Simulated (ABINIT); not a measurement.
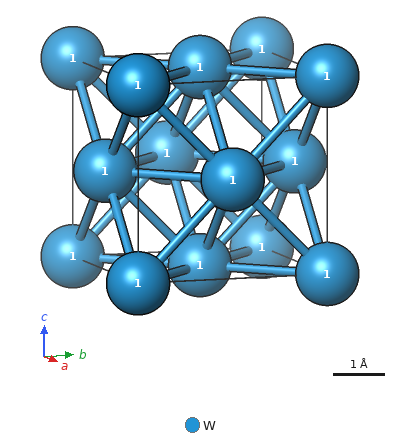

Fig. 1: The structure as given in the input (ball-and-stick view of the cell 4 times as large as that of the calculation, set on its symmetry axes, seen slightly off an axis; atoms are numbered from 1 in the order of the input). An atom can appear more than once, as a periodic image. Near neighbours in the periodic cell (some may lie outside the picture): W has 12 W at 2.81 Å.

Single-point calculation, with input and output: W

W (1 atom in the cell), computed with Kohn-Sham DFT of a periodic cell, LDA, PseudoDojo NC SR LDA v0.4.1 standard, no spin polarisation (ABINIT 10.8.3).

The structure derives from an entry of the Crystallography Open Database.

The input
```
pp_dirpath "./"
pseudos "W.upf"

acell 2.8076336882 2.8076336882 2.8076336882 Angstrom
rprim
     0.0000000000     0.7071067812     0.7071067812
     0.7071067812     0.0000000000     0.7071067812
     0.7071067812     0.7071067812     0.0000000000
ntypat 1
znucl 74
natom 1
typat 1
xred
     0.0000000000     0.0000000000     0.0000000000
chkprim 0
chksymtnons 0
tolsym 1.0e-6

ecut 35.0

kptopt 1
ngkpt 8 8 8
nshiftk 1
shiftk 0.0 0.0 0.0

ixc 7

nband 11
occopt 3
tsmear 0.05 eV

nstep 100
tolvrs 1.0e-10

iomode 3
prtwf 0
prteig 0
prtebands 0
prtden 1
prtvha 1
prtvclmb 1
prtpot 1
prtelf 1
```

Run on 4 threads of AMD EPYC 7571, 64 GiB of memory available, shared host.

Run as:
```bash
mpirun --bind-to none -np 4 abinit run.abi > log 2>&1
```

Log
```
.Version 10.8.3 of ABINIT
 Symmetries : space group Fm -3 m (#225); Bravais cF (face-center cubic)
================================================================================
 Values of the parameters that define the memory need of the present run
     intxc =       0    ionmov =       0      iscf =       7    lmnmax =       8
     lnmax =       8     mgfft =      30  mpssoang =       4    mqgrid =    3001
     natom =       1  nloc_mem =       1    nspden =       1   nspinor =       1
    nsppol =       1      nsym =      48    n1xccc =    2501    ntypat =       1
    occopt =       3   xclevel =       1
       mpw =        1056          nfft =       27000          nkpt =          29
================================================================================
================================================================================

--------------------------------------------------------------------------------
------------- Echo of variables that govern the present computation ------------
--------------------------------------------------------------------------------
 -outvars: echo values of preprocessed input variables --------
            acell      5.3056587326E+00  5.3056587326E+00  5.3056587326E+00 Bohr
              amu      1.83850000E+02
          chkprim           0
      chksymtnons           0
             ecut      3.50000000E+01 Hartree
              ixc           7
         kptrlatt        8    0    0      0    8    0      0    0    8
          kptrlen      4.24452699E+01
            natom           1
            nband          11
            ngfft          30      30      30
             nkpt          29
            nstep         100
             nsym          48
           ntypat           1
           occopt           3
        prtebands           0
           prteig           0
           prtelf           1
           prtpot           1
         prtvclmb           1
           prtvha           1
            prtwf           0
            rprim      0.0000000000E+00  7.0710678120E-01  7.0710678120E-01
                       7.0710678120E-01  0.0000000000E+00  7.0710678120E-01
                       7.0710678120E-01  7.0710678120E-01  0.0000000000E+00
          spgroup         225
           tolsym      1.00000000E-06
           tolvrs      1.00000000E-10
           tsmear      1.83746611E-03 Hartree
            typat      1
            znucl       74.00000

================================================================================

 chkinp: Checking input parameters for consistency.

================================================================================
== DATASET  1 ==================================================================

--- !DatasetInfo
iteration_state: {dtset: 1, }
dimensions: {natom: 1, nkpt: 29, mband: 11, nsppol: 1, nspinor: 1, nspden: 1, mpw: 1056, }
cutoff_energies: {ecut:  35.0, pawecutdg:  -1.0, }
electrons: {nelect:   1.40000000E+01, charge:   0.00000000E+00, occopt:   3.00000000E+00, tsmear:   1.83746611E-03, }
meta: {optdriver: 0, ionmov: 0, optcell: 0, iscf: 7, paral_kgb: 0, }
...

 Exchange-correlation functional for the present dataset will be:
  LDA: Perdew-Wang 92 LSD fit to Ceperley-Alder data - ixc=7
  J.P.Perdew and Y.Wang, PRB 45, 13244 (1992)

 Real(R)+Recip(G) space primitive vectors, cartesian coordinates (Bohr,Bohr^-1):
 R(1)=  0.0000000  3.7516673  3.7516673  G(1)= -0.1332741  0.1332741  0.1332741
 R(2)=  3.7516673  0.0000000  3.7516673  G(2)=  0.1332741 -0.1332741  0.1332741
 R(3)=  3.7516673  3.7516673  0.0000000  G(3)=  0.1332741  0.1332741 -0.1332741
 Unit cell volume ucvol=  1.0560949E+02 bohr^3
 Angles (23,13,12)=  6.00000000E+01  6.00000000E+01  6.00000000E+01 degrees

 getcut: wavevector=  0.0000  0.0000  0.0000  ngfft=  30  30  30
         ecut(hartree)=     35.000   => boxcut(ratio)=   2.12552

--- Pseudopotential description ------------------------------------------------
- pspini: atom type   1  psp file is ./W.upf
12 -1012 3 -1 1380                            pspcod,pspxc,lmax,lloc,mmax
     nproj     2     2     2     2

   1.57865041E+02                                ecore*ucvol(ha*bohr**3)
--------------------------------------------------------------------------------

================================================================================

--- !BeginCycle
iteration_state: {dtset: 1, }
solver: {iscf: 7, nstep: 100, nline: 4, wfoptalg: 0, }
tolerances: {tolvrs: 1.00E-10, }
...

     iter   Etot(hartree)      deltaE(h)  residm     vres2
 ETOT  1  -75.879601189121    -7.588E+01 2.352E-01 2.658E+01
 ETOT  2  -75.906471559640    -2.687E-02 3.976E-03 2.999E+00
 ETOT  3  -75.907048471974    -5.769E-04 2.179E-03 1.073E-03
 ETOT  4  -75.907048769340    -2.974E-07 2.467E-04 1.000E-05
 ETOT  5  -75.907048771198    -1.858E-09 1.067E-04 3.668E-08
 ETOT  6  -75.907048771205    -6.807E-12 2.494E-05 6.854E-11

 At SCF step    6       vres2   =  6.85E-11 < tolvrs=  1.00E-10 =>converged.

 Compute ELF
--------------------------------------------------------------------------------

 Compute kinetic energy density

 Compute gradient of the electron density
 Electron Localization Function (ELF) [min:0;max:1]
)     Maximum=    8.2787E-01  at reduced coord.    0.9000    0.9333    0.9333
)     Minimum=    1.3316E-03  at reduced coord.    0.0000    0.0000    0.0000
   Integrated=    4.0277E+01

--------------------------------------------------------------------------------
 End of ELF section

 Cartesian components of stress tensor (hartree/bohr^3)
  sigma(1 1)=  3.31440418E-06  sigma(3 2)=  0.00000000E+00
  sigma(2 2)=  3.31440418E-06  sigma(3 1)=  0.00000000E+00
  sigma(3 3)=  3.31440418E-06  sigma(2 1)=  0.00000000E+00

--- !ResultsGS
iteration_state: {dtset: 1, }
comment   : Summary of ground state results
lattice_vectors:
- [  0.0000000,   3.7516673,   3.7516673, ]
- [  3.7516673,   0.0000000,   3.7516673, ]
- [  3.7516673,   3.7516673,   0.0000000, ]
lattice_lengths: [   5.30566,    5.30566,    5.30566, ]
lattice_angles: [ 60.000,  60.000,  60.000, ] # degrees, (23, 13, 12)
lattice_volume:   1.0560949E+02
convergence: {deltae: -6.807E-12, res2:  6.854E-11, residm:  2.494E-05, diffor: null, }
etotal    :  -7.59070488E+01
entropy   :   0.00000000E+00
fermie    :   6.99748266E-01
cartesian_stress_tensor: # hartree/bohr^3
- [  3.31440418E-06,   0.00000000E+00,   0.00000000E+00, ]
- [  0.00000000E+00,   3.31440418E-06,   0.00000000E+00, ]
- [  0.00000000E+00,   0.00000000E+00,   3.31440418E-06, ]
pressure_GPa:  -9.7513E-02
xred      :
- [  0.0000E+00,   0.0000E+00,   0.0000E+00,  W]
cartesian_forces: # hartree/bohr
- [ -0.00000000E+00,  -0.00000000E+00,  -0.00000000E+00, ]
force_length_stats: {min:   0.00000000E+00, max:   0.00000000E+00, mean:   0.00000000E+00, }
...

 Integrated electronic density in atomic spheres:
 ------------------------------------------------
 Atom  Sphere_radius  Integrated_density
    1        2.00000         10.21586392
================================================================================

 ----iterations are completed or convergence reached----

 Mean square residual over all n,k,spin=   23.225E-08; max=  24.940E-06
 reduced coordinates (array xred) for    1 atoms
       0.000000000000      0.000000000000      0.000000000000
 rms dE/dt=  0.0000E+00; max dE/dt=  0.0000E+00; dE/dt below (all hartree)
    1       0.000000000000      0.000000000000      0.000000000000

 cartesian coordinates (angstrom) at end:
    1      0.00000000000000     0.00000000000000     0.00000000000000

 cartesian forces (hartree/bohr) at end:
    1     -0.00000000000000    -0.00000000000000    -0.00000000000000
 frms,max,avg= 0.0000000E+00 0.0000000E+00   0.000E+00  0.000E+00  0.000E+00 h/b

 cartesian forces (eV/Angstrom) at end:
    1     -0.00000000000000    -0.00000000000000    -0.00000000000000
 frms,max,avg= 0.0000000E+00 0.0000000E+00   0.000E+00  0.000E+00  0.000E+00 e/A
 length scales=  5.305658732570  5.305658732570  5.305658732570 bohr
              =  2.807633688200  2.807633688200  2.807633688200 angstroms
 Fermi (or HOMO) energy (hartree) =   0.69975   Average Vxc (hartree)=  -0.52949
 Eigenvalues (hartree) for nkpt=  29  k points:
 kpt#   1, nband= 11, wtk=  0.00195, kpt=  0.0000  0.0000  0.0000 (reduced coord)
  -2.00155   -0.66189   -0.66189   -0.66189    0.36443    0.67841    0.67841    0.67841
   0.80011    0.80011    1.17865
      occupation numbers for kpt#   1
   2.00000    2.00000    2.00000    2.00000    2.00000    1.99998    1.99998    1.99998
   0.00000    0.00000    0.00000
 prteigrs : prtvol=0 or 1, do not print more k-points.

--- !EnergyTerms
iteration_state     : {dtset: 1, }
comment             : Components of total free energy in Hartree
kinetic             :  2.03845207044733E+01
hartree             :  7.98306240630596E+00
xc                  : -1.64840329578960E+01
Ewald energy        : -5.98822404950091E+01
psp_core            :  1.49479978539092E+00
local_psp           : -4.21406726933215E+01
non_local_psp       :  1.27379612924193E+01
internal            : -7.59066019576371E+01
'-kT*entropy'       : -4.46813567832167E-04
total_energy        : -7.59070487712050E+01
total_energy_eV     : -2.06553602290578E+03
band_energy         : -4.50857058592579E+00
...

 Cartesian components of stress tensor (hartree/bohr^3)
  sigma(1 1)=  3.31440418E-06  sigma(3 2)=  0.00000000E+00
  sigma(2 2)=  3.31440418E-06  sigma(3 1)=  0.00000000E+00
  sigma(3 3)=  3.31440418E-06  sigma(2 1)=  0.00000000E+00

-Cartesian components of stress tensor (GPa)         [Pressure= -9.7513E-02 GPa]
- sigma(1 1)=  9.75131376E-02  sigma(3 2)=  0.00000000E+00
- sigma(2 2)=  9.75131376E-02  sigma(3 1)=  0.00000000E+00
- sigma(3 3)=  9.75131376E-02  sigma(2 1)=  0.00000000E+00

== END DATASET(S) ==============================================================
================================================================================

 -outvars: echo values of variables after computation  --------
            acell      5.3056587326E+00  5.3056587326E+00  5.3056587326E+00 Bohr
           etotal     -7.5907048771E+01
            fcart     -0.0000000000E+00 -0.0000000000E+00 -0.0000000000E+00
            rprim      0.0000000000E+00  7.0710678120E-01  7.0710678120E-01
                       7.0710678120E-01  0.0000000000E+00  7.0710678120E-01
                       7.0710678120E-01  7.0710678120E-01  0.0000000000E+00
           strten      3.3144041789E-06  3.3144041789E-06  3.3144041789E-06
                       0.0000000000E+00  0.0000000000E+00  0.0000000000E+00
 Calculation completed.
```

Summary

```tsv
quantity	value
outcome	converged
space group (tolerance 0.01 Å)	Fm-3m (225)
electrons treated	14
free energy	−2065.5360 eV
Fermi energy	19.041 eV
gap on the k-point mesh	none (metallic)
pressure	−0.10 GPa
largest force (length of the vector)	under 0.001 eV/Å
wall time	6.5 s (CPU time 25 s)
peak memory	0.28 GiB
```

Notes

Spin–orbit coupling is left out, which matters for W.
